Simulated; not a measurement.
**AlN2H+ (quartet): correlated methods under varied settings**

Aim: run AlN2H+ (quartet) at one geometry under a spread of methods and options, and see what each costs and gives.

Method: the settings change from run to run; program: unnamed code, Gaussian basis.

26 further runs of the same task are left out: 6 for a known fault of the program, 12 that didn't finish, 8 set aside as unsound or not needed.

### 1 What is computed

The geometry is a PBE0/def2-TZVP stationary point (not a proven minimum) of the parent state, kept for this charge and spin.

4 atoms, charge 1, spin multiplicity 4.

Atoms are counted from 1 here; the program's logs count them from 0.

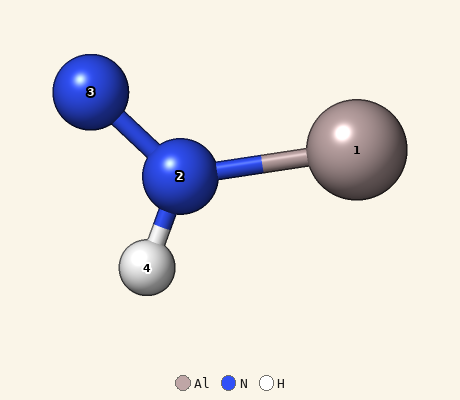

The geometry (aluminium light grey, nitrogen blue, hydrogen white); atoms are numbered from 1 in the order of the file.

### 2 CCSD(T) on ROHF/STO-3G

Contents of in.yaml:

```yaml
crystal:
  periodic: [false, false, false]
  atoms:
    - {symbol: Al, position_ang: [0.000000, -0.079269, 1.203465]}
    - {symbol: N, position_ang: [0.000000, 0.413422, -0.609656]}
    - {symbol: N, position_ang: [0.000000, -0.362251, -1.647435]}
    - {symbol: H, position_ang: [0.000000, 1.410865, -0.850200]}
basis:
  gaussian: {orbitals: STO-3G, fitting: {mean_field: def2-universal-jkfit}}
total_charge: 1
magnetization: {spin_polarized: false, initial_magnetization: 3}
hamiltonian: {pseudopotentials: {relativity: scalar}}
correlation: {method: ccsd_t, electrons: outside_noble_gas}
```

Launch:

```bash
$ dft run in.yaml --threads 1 --pin off --events-out ev --progress --plain --max-ram 2393MiB
```

Output, cut to the lines that bear on the results:

```text
Functional definition: HF
  name "HF"
  cite "Fock, Z. Phys. 61, 126 (1930) doi:10.1007/BF01340294"
  parent pbe
[...]
300 factors; integrals over basis functions are off by at most 7.0e-3 eV
[...]
mean field -9448.27265780 eV, -347.2176159048 hartree, gradient 2.1e-6 eV, S^2 3.750000; 6 other end points of the search recorded, 0 dependent functions left out
[...]
determinant -9448.27265780 eV, -347.2176159048 hartree, with singles and doubles -9451.28133414 eV, -347.3281827210 hartree
determinant -9446.94463923 eV, -347.1688121227 hartree, with singles and doubles -9449.67596742 eV, -347.2691865821 hartree
determinant -9445.56132207 eV, -347.1179761546 hartree, with singles and doubles -9449.62388138 eV, -347.2672724556 hartree
determinant -9444.80843473 eV, -347.0903080554 hartree, with singles and doubles -9448.40767683 eV, -347.2225777626 hartree
7 core orbitals not correlated: weight in the atoms' cores, before any rotation towards them, 1.000 or more for the frozen orbitals, at most 0.000 for the correlated occupied ones
reference -9448.27265780 eV, -347.2176159048 hartree; 8, 5 occupied and 5, 8 virtual orbitals, 300 factors
second order -2.14282574 eV of doubles, -0.07975102 eV of singles
cycle   1  -3.01076373 eV  change   -2.1e-3 eV  update   5.7e-3
[...]
cycle  10  -3.02315187 eV  change    1.5e-6 eV  update   1.1e-5
perturbative correction -0.13540533 eV, -0.0049760541 hartree
Total energy: -9451.43121499 eV, -347.3336907407 hartree
Relativity: scalar
```

Run time: 2.1 s. Hardware: 1 thread of Intel Xeon at 2.50GHz, shared host.

From the report: correlation -3.1586 eV; T1 0.060; largest double amplitude 0.08.

### 3 MP2 on ROHF/cc-pVDZ

Contents of in.yaml:

```yaml
crystal:
  periodic: [false, false, false]
  atoms:
    - {symbol: Al, position_ang: [0.000000, -0.079269, 1.203465]}
    - {symbol: N, position_ang: [0.000000, 0.413422, -0.609656]}
    - {symbol: N, position_ang: [0.000000, -0.362251, -1.647435]}
    - {symbol: H, position_ang: [0.000000, 1.410865, -0.850200]}
basis:
  gaussian: {orbitals: cc-pVDZ}
total_charge: 1
magnetization: {spin_polarized: false, initial_magnetization: 3}
correlation: {method: mp2, electrons: valence}
scf: {lower_state_search: off}
```

Same command.

Output, cut to the lines that bear on the results:

```text
Functional definition: HF
  name "HF"
  cite "Fock, Z. Phys. 61, 126 (1930) doi:10.1007/BF01340294"
  parent pbe
[...]
498 factors; integrals over basis functions are off by at most 1.4e-3 eV
[...]
mean field -9552.28311052 eV, -351.0399295415 hartree, gradient 7.9e-6 eV, S^2 3.750000; 0 other end points of the search recorded, 0 dependent functions left out
7 core orbitals not correlated: weight in the atoms' cores, before any rotation towards them, 1.000 or more for the frozen orbitals, at most 0.000 for the correlated occupied ones
reference -9552.28311052 eV, -351.0399295415 hartree; 8, 5 occupied and 36, 39 virtual orbitals, 498 factors
second order -8.10243625 eV of doubles, -0.18205284 eV of singles
Total energy: -9560.56759961 eV, -351.3443789001 hartree
Checks for a lower state left out: stability, starts, cluster_reference, orbital_swaps, neighbouring_geometries, increment
```

Run time: 0.79 s. Hardware: 1 thread of Intel Xeon at 2.50GHz, shared host.

### 4 MP2 on ROHF/STO-3G

Edit in.yaml of step 3 so:

```diff
@@ -8,6 +8,6 @@
 basis:
-  gaussian: {orbitals: cc-pVDZ}
+  gaussian: {orbitals: STO-3G}
 total_charge: 1
 magnetization: {spin_polarized: false, initial_magnetization: 3}
-correlation: {method: mp2, electrons: valence}
-scf: {lower_state_search: off}
+correlation: {method: mp2, electrons: outside_noble_gas}
+output: {forces: true}
```

Launched as before.

Output, cut to the lines that bear on the results:

```text
Functional definition: HF
  name "HF"
  cite "Fock, Z. Phys. 61, 126 (1930) doi:10.1007/BF01340294"
  parent pbe
[...]
246 factors; integrals over basis functions are off by at most 9.2e-5 eV
[...]
mean field -9437.96391828 eV, -346.8387767152 hartree, gradient 1.7e-6 eV, S^2 3.750000; 4 other end points of the search recorded, 0 dependent functions left out
[...]
7 core orbitals not correlated: weight in the atoms' cores, before any rotation towards them, 1.000 or more for the frozen orbitals, at most 0.000 for the correlated occupied ones
reference -9437.96391828 eV, -346.8387767152 hartree; 8, 5 occupied and 5, 8 virtual orbitals, 246 factors
second order -2.13911316 eV of doubles, -0.07920616 eV of singles
[...]
Total energy: -9440.18223760 eV, -346.9202984465 hartree
Atom 0 at     0.000000    -0.079269     1.203465 Å, force     0.000000     0.879227    -3.675325 eV/Å
Atom 1 at     0.000000     0.413422    -0.609656 Å, force     0.000000     3.159229    10.857273 eV/Å
Atom 2 at     0.000000    -0.362251    -1.647435 Å, force    -0.000000    -5.536815    -6.955269 eV/Å
Atom 3 at     0.000000     1.410865    -0.850200 Å, force    -0.000000     1.498359    -0.226678 eV/Å
Dipole moment:     0.000000     0.164077     1.508028 e Å
```

It took 1.5 s on 1 thread of Intel Xeon at 2.50GHz, shared host.

### 5 BCCD(T) on ROHF/6-31G*

Edit in.yaml of step 4 so:

```diff
@@ -8,6 +8,6 @@
 basis:
-  gaussian: {orbitals: STO-3G}
+  gaussian: {orbitals: "6-31G*"}
 total_charge: 1
 magnetization: {spin_polarized: false, initial_magnetization: 3}
-correlation: {method: mp2, electrons: outside_noble_gas}
-output: {forces: true}
+correlation: {method: bccd_t, electrons: outside_noble_gas}
+scf: {lower_state_search: off}
```

Same command.

Output, cut to the lines that bear on the results:

```text
Functional definition: HF
  name "HF"
  cite "Fock, Z. Phys. 61, 126 (1930) doi:10.1007/BF01340294"
  parent pbe
[...]
471 factors; integrals over basis functions are off by at most 8.5e-4 eV
[...]
mean field -9551.60150371 eV, -351.0148809532 hartree, gradient 8.8e-6 eV, S^2 3.750000; 0 other end points of the search recorded, 0 dependent functions left out
7 core orbitals not correlated: weight in the atoms' cores, before any rotation towards them, 1.000 or more for the frozen orbitals, at most 0.000 for the correlated occupied ones
reference -9551.60150371 eV, -351.0148809532 hartree; 8, 5 occupied and 36, 39 virtual orbitals, 471 factors
second order -8.03465896 eV of doubles, -0.18269476 eV of singles
cycle   1  -8.53950297 eV  change   -3.2e-1 eV  update   1.0e-1
[...]
cycle  16  -8.96203640 eV  change   -6.6e-6 eV  update   8.6e-6
perturbative correction -0.34191075 eV, -0.0125649882 hartree
Total energy: -9560.90545086 eV, -351.3567947045 hartree
Checks for a lower state left out: stability, starts, cluster_reference, orbital_swaps, neighbouring_geometries, increment
```

Wall time 4.4 s (1 thread of Intel Xeon at 2.50GHz, shared host).

From the report: correlation -9.3039 eV; largest double amplitude 0.07.

### 6 NEVPT2(3,5)/6-31G

Edit in.yaml of step 5 so:

```diff
@@ -8,6 +8,6 @@
 basis:
-  gaussian: {orbitals: "6-31G*"}
+  gaussian: {orbitals: 6-31G}
 total_charge: 1
 magnetization: {spin_polarized: false, initial_magnetization: 3}
-correlation: {method: bccd_t, electrons: outside_noble_gas}
-scf: {lower_state_search: off}
+correlation: {method: sc_nevpt2, electrons: outside_noble_gas, active_space: {window: {electrons: 3, orbitals: 5}}}
+scf: {lower_state_search: light}
```

The command is unchanged.

Output, cut to the lines that bear on the results:

```text
Functional definition: HF
  name "HF"
  cite "Fock, Z. Phys. 61, 126 (1930) doi:10.1007/BF01340294"
  parent pbe
[...]
438 factors; integrals over basis functions are off by at most 2.6e-4 eV
[...]
mean field -9550.33484449 eV, -350.9683320856 hartree, gradient 3.0e-6 eV, S^2 3.750000; 9 other end points of the search recorded, 0 dependent functions left out
reference -9550.33484449 eV, -350.9683320856 hartree; 15, 12 occupied and 18, 21 virtual orbitals, 438 factors
state -9550.44869313 eV, -350.9725159458 hartree
state -9550.44869313 eV, -350.9725159458 hartree; corrected -9555.38598284 eV, -351.1539579959 hartree
Total energy: -9555.38598284 eV, -351.1539579959 hartree
```

Wall time 7 s (1 thread of Intel Xeon at 2.50GHz, shared host).

From the report: 6 determinants; active occupations 1.00, 1.00, 1.00, 0.00, 0.00.

### 7 CCSD on UHF/6-31G*

Contents of in.yaml:

```yaml
crystal:
  periodic: [false, false, false]
  atoms:
    - {symbol: Al, position_ang: [0.000000, -0.079269, 1.203465]}
    - {symbol: N, position_ang: [0.000000, 0.413422, -0.609656]}
    - {symbol: N, position_ang: [0.000000, -0.362251, -1.647435]}
    - {symbol: H, position_ang: [0.000000, 1.410865, -0.850200]}
basis:
  gaussian: {orbitals: "6-31G*"}
total_charge: 1
magnetization: {spin_polarized: true, initial_magnetization: 3}
correlation: {method: ccsd, electrons: outside_noble_gas}
```

The command is unchanged.

Output, cut to the lines that bear on the results:

```text
Functional definition: HF
  name "HF"
  cite "Fock, Z. Phys. 61, 126 (1930) doi:10.1007/BF01340294"
  parent pbe
[...]
471 factors; integrals over basis functions are off by at most 8.5e-4 eV
[...]
mean field -9551.93920594 eV, -351.0272912812 hartree, gradient 1.4e-6 eV, S^2 3.820564; 16 other end points of the search recorded, 0 dependent functions left out
determinant -9551.93920594 eV, -351.0272912812 hartree, with singles and doubles -9560.58502002 eV, -351.3450190884 hartree
determinant -9551.00192142 eV, -350.9928467107 hartree, with singles and doubles -9559.59592788 eV, -351.3086706229 hartree
determinant -9550.07031328 eV, -350.9586107428 hartree, with singles and doubles -9558.11834481 eV, -351.2543704463 hartree
determinant -9549.02327368 eV, -350.9201327475 hartree, with singles and doubles -9558.29029147 eV, -351.2606893697 hartree
determinant -9548.65312952 eV, -350.9065302003 hartree, with singles and doubles -9557.54537033 eV, -351.2333140228 hartree
determinant -9546.17324063 eV, -350.8153959644 hartree, with singles and doubles -9554.23611248 eV, -351.1117010399 hartree
7 core orbitals not correlated: weight in the atoms' cores, before any rotation towards them, 1.000 or more for the frozen orbitals, at most 0.000 for the correlated occupied ones
reference -9551.93920594 eV, -351.0272912812 hartree; 8, 5 occupied and 36, 39 virtual orbitals, 471 factors
second order -7.93658566 eV of doubles, -0.00000000 eV of singles
cycle   1  -8.64874761 eV  change   -2.9e-3 eV  update   5.8e-3
[...]
cycle  10  -8.65875020 eV  change    2.6e-6 eV  update   1.0e-5
Total energy: -9560.59795613 eV, -351.3454944818 hartree
```

Run time: 29 s. Hardware: 1 thread of Intel Xeon at 2.50GHz, shared host.

From the report: ⟨S²⟩ of the determinant 3.821 (pure quartet: 3.75); correlation -8.6588 eV; T1 0.040; largest double amplitude 0.07.

### 8 MP2 on UHF/6-31G

Edit in.yaml of step 7 so:

```diff
@@ -8,5 +8,5 @@
 basis:
-  gaussian: {orbitals: "6-31G*"}
+  gaussian: {orbitals: 6-31G}
 total_charge: 1
 magnetization: {spin_polarized: true, initial_magnetization: 3}
-correlation: {method: ccsd, electrons: outside_noble_gas}
+correlation: {method: mp2, electrons: outside_noble_gas}
```

Launched as before.

Output, cut to the lines that bear on the results:

```text
Functional definition: HF
  name "HF"
  cite "Fock, Z. Phys. 61, 126 (1930) doi:10.1007/BF01340294"
  parent pbe
[...]
438 factors; integrals over basis functions are off by at most 2.6e-4 eV
[...]
mean field -9550.59190445 eV, -350.9777788650 hartree, gradient 4.8e-6 eV, S^2 3.803781; 14 other end points of the search recorded, 0 dependent functions left out
7 core orbitals not correlated: weight in the atoms' cores, before any rotation towards them, 1.000 or more for the frozen orbitals, at most 0.000 for the correlated occupied ones
reference -9550.59190445 eV, -350.9777788650 hartree; 8, 5 occupied and 18, 21 virtual orbitals, 438 factors
second order -5.03056633 eV of doubles, -0.00000000 eV of singles
Total energy: -9555.62247078 eV, -351.1626487676 hartree
```

Run time: 3.8 s. Hardware: 1 thread of Intel Xeon at 2.50GHz, shared host.

From the report: ⟨S²⟩ of the determinant 3.804 (pure quartet: 3.75).

### 9 CCSD on UHF/cc-pVDZ

Edit in.yaml of step 8 so:

```diff
@@ -8,5 +8,5 @@
 basis:
-  gaussian: {orbitals: 6-31G}
+  gaussian: {orbitals: cc-pVDZ}
 total_charge: 1
 magnetization: {spin_polarized: true, initial_magnetization: 3}
-correlation: {method: mp2, electrons: outside_noble_gas}
+correlation: {method: ccsd, electrons: all}
```

Same command.

Output, cut to the lines that bear on the results:

```text
Functional definition: HF
  name "HF"
  cite "Fock, Z. Phys. 61, 126 (1930) doi:10.1007/BF01340294"
  parent pbe
[...]
498 factors; integrals over basis functions are off by at most 1.4e-3 eV
[...]
mean field -9552.62146941 eV, -351.0523640013 hartree, gradient 7.2e-6 eV, S^2 3.824017; 16 other end points of the search recorded, 0 dependent functions left out
determinant -9552.62146941 eV, -351.0523640013 hartree, with singles and doubles -9561.57407841 eV, -351.3813663138 hartree
determinant -9551.69293021 eV, -351.0182408151 hartree, with singles and doubles -9560.59443793 eV, -351.3453651904 hartree
determinant -9550.77067536 eV, -350.9843485745 hartree, with singles and doubles -9559.10199785 eV, -351.2905190291 hartree
determinant -9549.70725057 eV, -350.9452684345 hartree, with singles and doubles -9559.28983609 eV, -351.2974219568 hartree
determinant -9549.37661537 eV, -350.9331178149 hartree, with singles and doubles -9558.57071113 eV, -351.2709946021 hartree
determinant -9546.89078540 eV, -350.8417652486 hartree, with singles and doubles -9555.22961115 eV, -351.1482114425 hartree
reference -9552.62146941 eV, -351.0523640013 hartree; 15, 12 occupied and 36, 39 virtual orbitals, 498 factors
second order -8.25024605 eV of doubles, -0.00000000 eV of singles
cycle   1  -8.95566615 eV  change   -3.1e-3 eV  update   5.7e-3
[...]
cycle   9  -8.96543940 eV  change    1.9e-6 eV  update   2.5e-5
Total energy: -9561.58690881 eV, -351.3818378223 hartree
```

It took 44 s on 1 thread of Intel Xeon at 2.50GHz, shared host.

From the report: ⟨S²⟩ of the determinant 3.824 (pure quartet: 3.75); correlation -8.9654 eV; T1 0.027; largest double amplitude 0.07.

[end of part 1 of 2]
